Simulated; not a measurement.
# BaHfO₃: electron bands

BaHfO₃ (space group P4mm, No. 99); a = 4.170 Å and c = 4.170 Å. The plot shows bands computed with LDA (a plane-wave cutoff of 420 eV and 6 × 6 × 6 k-points). Dots are the computed points. Zero is the top of the valence band.

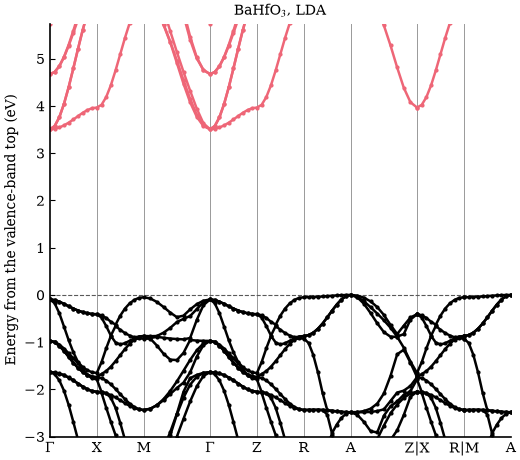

Along this path the valence-band top lies at A and the conduction-band bottom at Γ. The gap between them is 3.51 eV and indirect; the smallest vertical gap is 3.60 eV, at Γ. LDA as a rule gives too small a gap, so the measured one is probably larger. The run leaves out spin–orbit coupling, which for Hf splits and shifts bands noticeably. The structure is taken as given: this run doesn't tell whether it is the form that the compound takes at room conditions.

The run (SCF, bands and DOS, LDA, BaHfO3, 5 atoms, k-mesh 6×6×6, cutoff 420 eV, dense mesh 10×10×10) took 37 s on 2 threads of Arm Neoverse V1, shared host.
